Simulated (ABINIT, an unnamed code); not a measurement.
# B2O3 (Cmc2_1): G0W0 with ABINIT, start to end, part 3 of 3

Wanted: ground state, empty states, screening and self-energy for B2O3 (Cmc2_1).

ABINIT 10.8.3; LDA and many-body steps on it, plane waves. Known limits of the many-body steps: not at the basis limit; coarse k mesh.

So far. Step 3 (Bands along the symmetry lines): The gap is 8.453 eV, +0.019 eV from the run before at this level. Step 4 (Empty states on the mesh, 3×3×2 mesh, 159 bands): On this mesh the gap is 8.480 eV. The earlier step found 8.434 eV, so this mesh misses an edge.

**5. Screening, 3×3×2 mesh, 145 bands, screening to 176.9 eV**

The RPA dielectric matrix is built and inverted for each q.

This step: RPA screening on LDA, plane waves, norm-conserving pseudopotentials.

File run.abi:

```
acell 3*1.0 Angstrom
rprim 
  3.908652957500 -2.309224812200 0.000000000000
  3.908652957500 2.309224812200 0.000000000000
  0.000000000000 0.000000000000 4.133428500000
ntypat 2
znucl 5 8
natom 10
typat 1 1 1 1 2 2 2 2 2 2
xred 
  0.324448730000 0.005559930000 0.432205470000
  0.675551270000 0.994440070000 0.932205470000
  0.005559930000 0.324448730000 0.932205470000
  0.994440070000 0.675551270000 0.432205470000
  0.245118930000 0.754881070000 0.499814370000
  0.754881070000 0.245118930000 0.999814370000
  0.660523020000 0.921122190000 0.581586350000
  0.339476980000 0.078877810000 0.081586350000
  0.921122190000 0.660523020000 0.081586350000
  0.078877810000 0.339476980000 0.581586350000
pp_dirpath "pseudos"
pseudos "B.upf, O.upf"
ecut 36
ngkpt 3 3 2
nshiftk 1
shiftk 0 0 0
kptopt 1
chksymbreak 0
istwfk *1
occopt 1
irdwfk 1
optdriver 3
nband 145
ecuteps 6.5
inclvkb 2
awtr 1
symchi 1
indata_prefix "in"
outdata_prefix "out"
tmpdata_prefix "tmp"
```

Run with:

```bash
$ OMP_NUM_THREADS=1 mpirun -n 4 abinit run.abi > log
```

Numbers of over 12 decimals in the logs are rounded to 6 here.

What it wrote:

```text
.Version 10.8.3 of ABINIT. v10.8.2 released Aug 2026.

 Symmetries : space group Cm c 2_1 (# 36); Bravais oC (1-face-center ortho.)
[... echo of the input left out ...]
== DATASET  1 ==================================================================
-   mpi_nproc: 4, omp_nthreads: 1 (-1 if OMP is not activated)

--- !DatasetInfo
iteration_state: {dtset: 1, }
dimensions: {natom: 10, nkpt: 8, mband: 145, nsppol: 1, nspinor: 1, nspden: 1, mpw: 5220, }
cutoff_energies: {ecut:  36.0, pawecutdg:  -1.0, }
electrons: {nelect:   4.80000000E+01, charge:   0.00000000E+00, occopt:   1.00000000E+00, tsmear:   1.00000000E-02, }

 SCREENING: Calculation of the susceptibility and dielectric matrices

 Based on a program developped by R.W. Godby, V. Olevano, G. Onida, and L. Reining.
 Incorporated in ABINIT by V. Olevano, G.-M. Rignanese, and M. Torrent.
.Using double precision arithmetic ; gwpc =  8

[... cell and pseudopotentials left out ...]
--------------------------------------------------------------------------------

 ==== K-mesh for the wavefunctions ====
 Number of points in the irreducible wedge :     8
[... list of points left out ...]
 Together with  4 symmetry operations and time-reversal symmetry
 yields    18 points in the full Brillouin Zone.

 ==== Q-mesh for the screening function ====
 Number of points in the irreducible wedge :     8
[... list of points left out ...]
 Together with  4 symmetry operations and time-reversal symmetry
 yields    18 points in the full Brillouin Zone.

 setmesh: FFT mesh size selected  =    36x   36x   30
          total number of points  =        38880

 vcoul_init : cutoff-mode = AUXILIARY_FUNCTION
 q-points for optical limit:   1
     1)      0.000010    0.000020    0.000030

- screening: taking advantage of time-reversal symmetry
- Maximum band index for partially occupied states nbvw = 24
- Remaining bands to be divided among processors   nbcw = 121
- Number of bands treated by each node ~30

 Number of electrons calculated from density =   48.0000; Expected =   48.0000
 average of density, n =  0.095326
 r_s =    1.3580
 omega_plasma =   29.7825 [eV]

 calculating chi0 at frequencies [eV] :
  1    0.000000E+00    0.000000E+00
  2    0.000000E+00    2.978249E+01

--------------------------------------------------------------------------------
  q-point number  1        q = ( 0.000000, 0.000000, 0.000000) [r.l.u.]
--------------------------------------------------------------------------------
[... chi0 elements left out ...]
 For q-point:  0.000010 0.000020 0.000030
  dielectric constant =   2.8951
  dielectric constant without local fields =   3.1056

  Average fulfillment of the sum rule on Im[epsilon] for q-point    1 :     63.39  [%]
[... wings left out ...]
  q-point number  2        q = ( 0.333333, 0.000000, 0.000000) [r.l.u.]
--------------------------------------------------------------------------------
[... chi0 elements left out ...]
  Average fulfillment of the sum rule on Im[epsilon] for q-point    2 :     71.58  [%]

 [... 6 further q-points ...]
```

This step gave:

```
ε∞ with local fields, on this mesh, along the program's q direction : 2.895
the same without local fields                                       : 3.106
plasma frequency                                                    : 29.78 eV
plane waves in the screening matrix                                 : 393
```

Local fields lower ε∞ by 7 %. On a Γ-centred mesh this coarse the value itself is usually too large, while a short band sum pulls it down.

**6. Self-energy, 3×3×2 mesh, 145 bands, screening to 176.9 eV**

The self-energy is evaluated for the states that the input lists, and the levels follow from it, in one-shot runs by the linearised quasiparticle equation.

This step: G0W0 on LDA, plane waves, norm-conserving pseudopotentials.

run.abi, as its differences from that of step 5:

```diff
@@ -31,8 +31,17 @@
 irdwfk 1
-optdriver 3
+optdriver 4
 nband 145
+gwcalctyp 0
+ecutsigx 36
+symsigma 1
+nkptgw 2
+kptgw 
+  0.0000000000 0.0000000000 0.5000000000
+  0.0000000000 0.0000000000 0.0000000000
+bdgw 
+  23 26
+  23 26
 ecuteps 6.5
-inclvkb 2
-awtr 1
-symchi 1
+irdscr 1
+ppmodel 1
 indata_prefix "in"
```

What it wrote:

```text
.Version 10.8.3 of ABINIT. v10.8.2 released Aug 2026.

 Symmetries : space group Cm c 2_1 (# 36); Bravais oC (1-face-center ortho.)
[... echo of the input left out ...]
== DATASET  1 ==================================================================
-   mpi_nproc: 4, omp_nthreads: 1 (-1 if OMP is not activated)

--- !DatasetInfo
iteration_state: {dtset: 1, }
dimensions: {natom: 10, nkpt: 8, mband: 145, nsppol: 1, nspinor: 1, nspden: 1, mpw: 5220, }
cutoff_energies: {ecut:  36.0, pawecutdg:  -1.0, }
electrons: {nelect:   4.80000000E+01, charge:   0.00000000E+00, occopt:   1.00000000E+00, tsmear:   1.00000000E-02, }

 SIGMA: Calculation of the GW corrections

 Based on a program developped by R.W. Godby, V. Olevano, G. Onida, and L. Reining.
 Incorporated in ABINIT by V. Olevano, G.-M. Rignanese, and M. Torrent.
.Using double precision arithmetic ; gwpc =  8

[... cell and pseudopotentials left out ...]
--------------------------------------------------------------------------------

 ==== K-mesh for the wavefunctions ====
 Number of points in the irreducible wedge :     8
[... list of points left out ...]
 Together with  4 symmetry operations and time-reversal symmetry
 yields    18 points in the full Brillouin Zone.

 ==== Q-mesh for screening function ====
 Number of points in the irreducible wedge :     8
[... list of points left out ...]
 Together with  4 symmetry operations and time-reversal symmetry
 yields    18 points in the full Brillouin Zone.

 vcoul_init : cutoff-mode = AUXILIARY_FUNCTION
 q-points for optical limit:   1
     1)      0.000010    0.000020    0.000030
 setmesh: FFT mesh size selected  =    54x   54x   48
          total number of points  =       139968

 Number of electrons calculated from density =   48.0000; Expected =   48.0000
 average of density, n =  0.095326
 r_s =    1.3580
 omega_plasma =   29.7825 [eV]

 === KS Band Gaps ===
  >>>> For spin  1
   Minimum direct gap =   8.7260 [eV], located at k-point      :   0.0000  0.0000  0.0000
   Fundamental gap    =   8.4803 [eV], Top of valence bands at :   0.0000  0.0000  0.5000
                                       Bottom of conduction at :   0.0000  0.0000  0.0000
 SIGMA fundamental parameters:
 PLASMON POLE MODEL  1
 number of plane-waves for SigmaX                 5217
 number of plane-waves for SigmaC and W            393
 number of plane-waves for wavefunctions          5217
 number of bands                                   145
 number of independent spin polarizations            1
 number of spinorial components                      1
 number of k-points in IBZ                           8
 number of q-points in IBZ                           8
 number of symmetry operations                       4
 number of k-points in BZ                           18
 number of q-points in BZ                           18
 number of frequencies for dSigma/dE                 9
 frequency step for dSigma/dE [eV]                0.25
 number of omega for Sigma on real axis              0
 max omega for Sigma on real axis  [eV]           0.00
 zcut for avoiding poles [eV]                     0.10

 EPSILON^-1 parameters (SCR file):
 dimension of the eps^-1 matrix on file            393
 dimension of the eps^-1 matrix used               393
 number of plane-waves for wavefunctions          5217
 number of bands                                   145
 number of q-points in IBZ                           8
 number of frequencies                               2
 number of real frequencies                          1
 number of imag frequencies                          1

 matrix elements of self-energy operator (all in [eV])

 Perturbative Calculation

--- !SelfEnergy_ee
iteration_state: {dtset: 1, }
kpoint     : [   0.000,    0.000,    0.500, ]
spin       : 1
KS_gap     :    8.902
QP_gap     :   12.101
Delta_QP_KS:    3.199
data: !SigmaeeData |
     Band     E0 <VxcDFT>   SigX SigC(E0)      Z dSigC/dE  Sig(E)    E-E0       E
       23   2.829 -20.333 -26.297   4.501   0.824  -0.214 -21.539  -1.205   1.624
       24   2.829 -20.333 -26.297   4.501   0.824  -0.214 -21.539  -1.205   1.624
       25  11.732 -14.103  -7.502  -4.275   0.857  -0.166 -12.110   1.994  13.725
       26  11.732 -14.103  -7.502  -4.275   0.857  -0.166 -12.110   1.994  13.725

--- !SelfEnergy_ee
iteration_state: {dtset: 1, }
kpoint     : [   0.000,    0.000,    0.000, ]
spin       : 1
KS_gap     :    8.726
QP_gap     :   11.486
Delta_QP_KS:    2.760
data: !SigmaeeData |
     Band     E0 <VxcDFT>   SigX SigC(E0)      Z dSigC/dE  Sig(E)    E-E0       E
       23   2.556 -19.749 -25.747   4.453   0.825  -0.212 -21.024  -1.276   1.280
       24   2.584 -20.087 -25.786   4.260   0.825  -0.212 -21.275  -1.188   1.396
       25  11.310 -12.945  -7.364  -3.765   0.866  -0.155 -11.373   1.573  12.882
       26  11.836 -13.185  -6.755  -3.998   0.863  -0.159 -11.087   2.098  13.934

== END DATASET(S) ==============================================================
================================================================================

 -outvars: echo values of variables after computation  --------
           etotal      0.0000000000E+00
            nband         145
             nkpt           8
          spgroup          36
 [... the other variables as echoed above ...]

 Calculation completed.
```

Numbers from this step:

```yaml
g0w0_gap_on_the_points_computed: 11.26 eV
starting_gap_on_the_mesh: 8.480 eV
k_of_the_valence_top: 0, 0, 0.5
k_of_the_conduction_bottom: 0, 0, 0
z_at_the_valence_top: 0.824
z_at_the_conduction_bottom: 0.866
least_direct_g0w0_gap_on_the_computed_points: 11.49 eV
```

The gap on the mesh goes from 8.48 eV to 11.26 eV, a correction of +2.78 eV. The start differs from the 8.43 eV found before because the two sample other k points.

Limits: finite bands, cutoff and mesh; coarse k mesh. v1 is the top filled band, c1 the lowest empty one. Levels before and after the correction, in eV, zero at the valence-band top of each column:

```csv
,conduction bottom,valence top
Kohn-Sham,8.48,0.00
G0W0,11.26,0.00
```

```csv
,level,energy (eV)
Kohn-Sham,(0 0 0.5) v2-v1,0.000
Kohn-Sham,(0 0 0.5) c1-c2,8.902
Kohn-Sham,Γ v2,-0.273
Kohn-Sham,Γ v1,-0.245
Kohn-Sham,Γ c1,8.480
Kohn-Sham,Γ c2,9.007
G0W0,(0 0 0.5) v2-v1,0.000
G0W0,(0 0 0.5) c1-c2,12.101
G0W0,Γ v2,-0.344
G0W0,Γ v1,-0.228
G0W0,Γ c1,11.258
G0W0,Γ c2,12.310
```

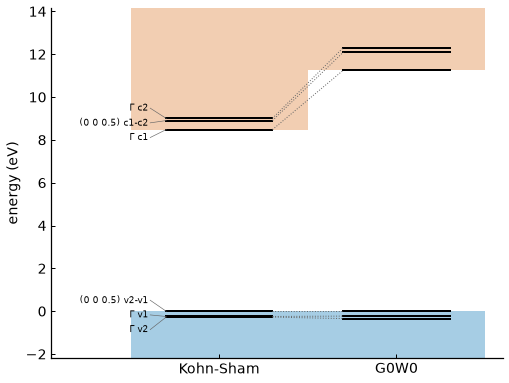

Levels before and after the correction. Shaded: valence and conduction bands.

**8. Outcome**

```json
{
 "LDA gap": "8.43 eV, indirect",
 "G0W0 gap on the mesh": "11.26 eV",
 "G0W0 gap over the zone (rigid shift)": "11.21 eV",
 "GW settings": "3×3×2 mesh, 145 bands, screening to 176.9 eV, Godby-Needs plasmon pole",
 "known limits": "not at the basis limit; coarse k mesh"
}
```

What this shows: G0W0 moves the gap on the mesh from 8.48 eV to 11.26 eV (+2.78 eV), with Z of 0.82 and 0.87 at the edges. The mesh misses the band edges by 0.05 eV in all; a rigid shift gives 11.21 eV for the zone. Local fields lower the RPA ε∞ on this mesh from 3.11 to 2.90; a Γ-centred mesh this coarse tends to raise both, most where the direct gap is narrow, while a short band sum lowers them. Only 2 of the mesh's irreducible points were corrected, so a valley elsewhere could overtake. Bands and cutoff are finite, so the gap is not at the basis limit. The miss can reach some tenths of an eV and take either sign; the mesh is an error of its own. In the G0W0 run levels were corrected at 2 k points alone, so a gap called «on the mesh» is the least over those, and an edge elsewhere would be missed. The 3×3×2 mesh is coarse for this cell, which bears on the long-range parts of exchange and screening.

[Paths, hosts, dates, memory and timing lines, banners, echoed tables and standing remarks are left out of the program output.]

[Logs are printed without paths, hosts, clocks, repeated set-up lines and the standing remarks that a program may print on its own settings, such as how far it seeks lower states.]

[Runs of the session that timed out or met a known fault of the program may be left out.]

[Hosts, paths, dates, database ids (printed as entryN), source tags and the programs' standing remarks are cut or masked in the printed files.]

[G0W0 gaps are taken among the corrected bands and points alone; a level outside them can change the order at an edge.]

[Where the unnamed code stands beside ABINIT at settings called matched, ABINIT's density can come from a denser mesh and the files from another edition; pairs whose starting gaps differed by over 0.03 eV were left out, so agreement reads better than it is.]
